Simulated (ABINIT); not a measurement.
## A GW chain in ABINIT: BN (R3m)

How does a plane-wave GW calculation on BN (R3m) run from the first input to the gap?

Main program and level: ABINIT 10.8.3; LDA and many-body steps on it, plane waves.

### Step 1. Starting point

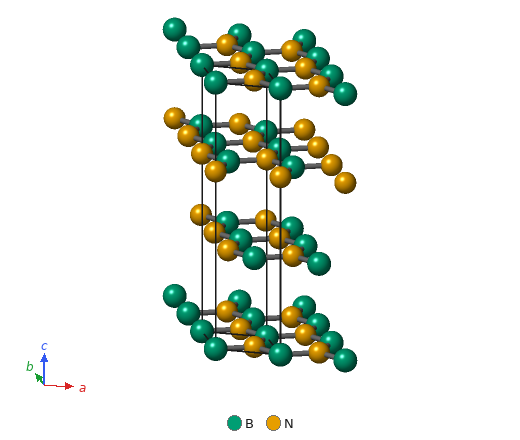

The starting structure, seen slightly off an axis (boron teal, nitrogen orange). 2×3×1 cells are drawn. This picture shows the conventional cell, with its axes. Bonds to atoms that aren't drawn are left out. Some periodic images of atoms are drawn too.

The cell and positions are those that the Materials Project relaxed with its own functionals (PBE, PBE+U or r2SCAN), kept fixed. This is not the form that BN usually takes at ambient conditions.

### Step 2. Ground state

This step: ABINIT 10.8.3; DFT, LDA, plane waves, norm-conserving pseudopotentials.

The ground-state density comes first.

run.abi reads:

```
acell 3*1.0 Angstrom
rprim 
  1.251121783212 0.722335498301 3.372934403305
  -1.251121783212 0.722335498301 3.372934403305
  -0.000000000000 -1.444670996678 3.372934403289
ntypat 2
znucl 5 7
natom 2
typat 1 2
xred 
  0.999671200000 0.999671200000 0.999671200000
  0.332761800000 0.332761800000 0.332761800000
pp_dirpath "pseudos"
pseudos "B.upf, N.upf"
ecut 36
ngkpt 10 10 10
nshiftk 1
shiftk 0 0 0
kptopt 1
chksymbreak 0
nband 9
occopt 1
tolvrs 1e-10
nstep 60
prtwf 0
optforces 0
optstress 0
indata_prefix "in"
outdata_prefix "out"
tmpdata_prefix "tmp"
```

Run with:

```console
OMP_NUM_THREADS=1 mpirun -n 4 abinit run.abi > log
```

Numbers of over 12 decimals in the logs are rounded to 6 here.

The program printed:

```text
.Version 10.8.3 of ABINIT. v10.8.2 released Aug 2026.

 Symmetries : space group R3 m (#160); Bravais hR (rhombohedral)
================================================================================
 Values of the parameters that define the memory need of the present run
     intxc =       0    ionmov =       0      iscf =       7    lmnmax =       4
     lnmax =       4     mgfft =      40  mpssoang =       2    mqgrid =    3001
     natom =       2  nloc_mem =       1    nspden =       1   nspinor =       1
    nsppol =       1      nsym =       6    n1xccc =    2501    ntypat =       2
    occopt =       1   xclevel =       1
-    mband =           9        mffmem =           1         mkmem =          29
       mpw =        1291          nfft =       64000          nkpt =         116
================================================================================
  Rough estimation (10% accuracy) of disk space for files :
================================================================================

--------------------------------------------------------------------------------
------------- Echo of variables that govern the present computation ------------
--------------------------------------------------------------------------------
 -outvars: echo values of preprocessed input variables --------
            acell      1.8897261259E+00  1.8897261259E+00  1.8897261259E+00 Bohr

      chksymbreak           0
             ecut      3.60000000E+01 Hartree
-          fftalg         312

              ixc       -1012
              kpt      0.00000000E+00  0.00000000E+00  0.00000000E+00
                       1.00000000E-01  0.00000000E+00  0.00000000E+00
                       2.00000000E-01  0.00000000E+00  0.00000000E+00
                       3.00000000E-01  0.00000000E+00  0.00000000E+00
                       4.00000000E-01  0.00000000E+00  0.00000000E+00
                       5.00000000E-01  0.00000000E+00  0.00000000E+00
                       1.00000000E-01  1.00000000E-01  0.00000000E+00
                       2.00000000E-01  1.00000000E-01  0.00000000E+00
                       3.00000000E-01  1.00000000E-01  0.00000000E+00
   [... 39 further rows ...]
                       3.00000000E-01  3.00000000E-01  1.00000000E-01
                       4.00000000E-01  3.00000000E-01  1.00000000E-01
                       outvar_i_n : Printing only first  50 k-points.
         kptrlatt       10    0    0      0   10    0      0    0   10
          kptrlen      4.72855504E+01
P           mkmem          29
            natom           2
            nband           9
            ngfft          40      40      40
             nkpt         116
            nstep          60
             nsym           6
           ntypat           2
              occ      2.000000  2.000000  2.000000  2.000000  0.000000  0.000000
[...]
optforces           0
        optstress           0
            prtwf           0
            rprim      1.2511217832E+00  7.2233549830E-01  3.3729344033E+00
[...]
spgroup         160

           tolvrs      1.00000000E-10

             xred      9.9967120000E-01  9.9967120000E-01  9.9967120000E-01
[...]
znucl        5.00000    7.00000

================================================================================

 chkinp: Checking input parameters for consistency.

================================================================================
== DATASET  1 ==================================================================
-   mpi_nproc: 4, omp_nthreads: 1 (-1 if OMP is not activated)

--- !DatasetInfo
iteration_state: {dtset: 1, }
dimensions: {natom: 2, nkpt: 116, mband: 9, nsppol: 1, nspinor: 1, nspden: 1, mpw: 1291, }
cutoff_energies: {ecut:  36.0, pawecutdg:  -1.0, }
electrons: {nelect:   8.00000000E+00, charge:   0.00000000E+00, occopt:   1.00000000E+00, tsmear:   1.00000000E-02, }

 Real(R)+Recip(G) space primitive vectors, cartesian coordinates (Bohr,Bohr^-1):
 R(1)=  2.3642775  1.3650163  6.3739223  G(1)=  0.2114811  0.1220987  0.0522964
 R(2)= -2.3642775  1.3650163  6.3739223  G(2)= -0.2114811  0.1220987  0.0522964
 R(3)=  0.0000000 -2.7300325  6.3739223  G(3)=  0.0000000 -0.2441973  0.0522964
 Unit cell volume ucvol=  1.2342249E+02 bohr^3
 Angles (23,13,12)=  3.98719868E+01  3.98719868E+01  3.98719868E+01 degrees

 getcut: wavevector=  0.0000  0.0000  0.0000  ngfft=  40  40  40
         ecut(hartree)=     36.000   => boxcut(ratio)=   2.13691

--- Pseudopotential description ------------------------------------------------
- B Generated using ONCVPSP code by D. R. Hamann
-  5.00000   3.00000  180309                  znucl, zion, pspdat
12 -1012 1 -1 1498                            pspcod,pspxc,lmax,lloc,mmax
     nproj     2     2
  pspatm : epsatm=    3.19369156
         --- l  ekb(1:nproj) -->
[...]
pspatm: atomic psp has been read  and splines computed

- N Generated using ONCVPSP code by D. R. Hamann
-  7.00000   5.00000  180309                  znucl, zion, pspdat
12 -1012 1 -1 1058                            pspcod,pspxc,lmax,lloc,mmax
     nproj     2     2
  pspatm : epsatm=    5.30777321
         --- l  ekb(1:nproj) -->
[...]
1   -4.361519   -1.032581
 pspatm: atomic psp has been read  and splines computed

   6.80117181E+01                                ecore*ucvol(ha*bohr**3)
--------------------------------------------------------------------------------

_setup2: Arith. and geom. avg. npw (full set) are    1273.247    1273.230

================================================================================

--- !BeginCycle
iteration_state: {dtset: 1, }
solver: {iscf: 7, nstep: 60, nline: 4, wfoptalg: 0, }
tolerances: {tolvrs: 1.00E-10, }

     iter   Etot(hartree)      deltaE(h)  residm     vres2
 ETOT  1  -13.332043912914    -1.333E+01 1.323E-01 8.443E+02
 ETOT  2  -13.360047932718    -2.800E-02 3.324E-02 3.500E+02
 ETOT  3  -13.418863400389    -5.882E-02 7.881E-03 2.311E+01
 ETOT  4  -13.420936556191    -2.073E-03 4.502E-03 2.620E-01
 ETOT  5  -13.420942405641    -5.849E-06 1.564E-03 2.212E-03
 ETOT  6  -13.420942471640    -6.600E-08 1.464E-03 6.802E-05
 ETOT  7  -13.420942478147    -6.507E-09 6.984E-04 1.173E-06
 ETOT  8  -13.420942478245    -9.772E-11 6.105E-04 2.918E-08
 ETOT  9  -13.420942478247    -1.602E-12 2.895E-04 1.366E-10
 ETOT 10  -13.420942478247    -2.505E-13 2.296E-04 3.160E-12

 At SCF step   10       vres2   =  3.16E-12 < tolvrs=  1.00E-10 =>converged.

--- !ResultsGS
iteration_state: {dtset: 1, }
comment   : Summary of ground state results
lattice_vectors:
- [  2.3642775,   1.3650163,   6.3739223, ]
- [ -2.3642775,   1.3650163,   6.3739223, ]
- [ -0.0000000,  -2.7300325,   6.3739223, ]
lattice_lengths: [   6.93397,    6.93397,    6.93397, ]
lattice_angles: [ 39.872,  39.872,  39.872, ] # degrees, (23, 13, 12)
lattice_volume:   1.2342249E+02
convergence: {deltae: -2.505E-13, res2:  3.160E-12, residm:  2.296E-04, diffor:  0.000E+00, }
etotal    :  -1.34209425E+01
entropy   :   0.00000000E+00
fermie    :   8.94291685E-02
cartesian_stress_tensor: null
pressure_GPa: null
xred      :
- [  9.9967E-01,   9.9967E-01,   9.9967E-01,  B]
- [  3.3276E-01,   3.3276E-01,   3.3276E-01,  N]
cartesian_forces: null
force_length_stats: {min: null, max: null, mean: null, }

 Integrated electronic density in atomic spheres:
 ------------------------------------------------
 Atom  Sphere_radius  Integrated_density
    1        2.00000          3.50594453
    2        2.00000          5.73893313
================================================================================

 ----iterations are completed or convergence reached----

 Mean square residual over all n,k,spin=   10.701E-07; max=  22.957E-05
 reduced coordinates (array xred) for    2 atoms
       0.999671200000      0.999671200000      0.999671200000
       0.332761800000      0.332761800000      0.332761800000
 rms dE/dt=  0.0000E+00; max dE/dt=  0.0000E+00; dE/dt below (all hartree)
    1       0.000000000000      0.000000000000      0.000000000000
    2       0.000000000000      0.000000000000      0.000000000000

 cartesian coordinates (angstrom) at end:
    1      0.000000    -7.598e-11    10.115476
    2      0.000000    -2.529e-11     3.367151
 length scales=  1.889726125908  1.889726125908  1.889726125908 bohr
              =  1.000000000000  1.000000000000  1.000000000000 angstroms
 prteigrs : about to open file out_EIG
 Fermi (or HOMO) energy (hartree) =   0.08943   Average Vxc (hartree)=  -0.38562
 Eigenvalues (hartree) for nkpt= 116  k points:
 kpt#   1, nband=  9, wtk=  0.00100, kpt=  0.0000  0.0000  0.0000 (reduced coord)
  -0.55710   -0.06641    0.04027    0.04027    0.26749    0.51694    0.51694    0.56392
   0.63331
 prteigrs : prtvol=0 or 1, do not print more k-points.

--- !EnergyTerms
iteration_state     : {dtset: 1, }
comment             : Components of total free energy in Hartree
kinetic             :  9.39425172664211E+00
hartree             :  4.18621883191712E+00
xc                  : -4.30319468798845E+00
Ewald energy        : -9.01038243183215E+00
psp_core            :  5.51048030818196E-01
local_psp           : -1.30702890511548E+01
non_local_psp       : -1.16859489664887E+00
total_energy        : -1.34209424782469E+01
total_energy_eV     : -3.65202449560670E+02
band_energy         : -1.36842532915051E+00

== END DATASET(S) ==============================================================
================================================================================

 -outvars: echo values of variables after computation  --------
           etotal     -1.3420942478E+01
            nband           9
             nkpt         116
          spgroup         160
 [... the other variables as echoed above ...]

 Calculation completed.
```

The job ended after 15 s (4 MPI ranks of Arm Neoverse V2, shared host; peak memory 0.29 GiB).

This step gave:

```
total energy               : -365.2024 eV
gap                        : 4.093 eV
k of the valence top       : -0.3, 0.3, 0
k of the conduction bottom : 0.5, 0.5, 0
least direct gap           : 4.781 eV
```

The gap is indirect, with the least direct gap 0.69 eV higher.

(Continued in part 2 of 3.)

[Paths, hosts, dates, memory and timing lines, banners, echoed tables and standing remarks are left out of the program output.]

[Logs are printed without paths, hosts, clocks, repeated set-up lines and the standing remarks that a program may print on its own settings, such as how far it seeks lower states.]

[Runs of the session that timed out or met a known fault of the program may be left out.]

[Hosts, paths, dates, database ids (printed as entryN), source tags and the programs' standing remarks are cut or masked in the printed files.]

[G0W0 gaps are taken among the corrected bands and points alone; a level outside them can change the order at an edge.]

[Where the unnamed code stands beside ABINIT at settings called matched, ABINIT's density can come from a denser mesh and the files from another edition; pairs whose starting gaps differed by over 0.03 eV were left out, so agreement reads better than it is.]
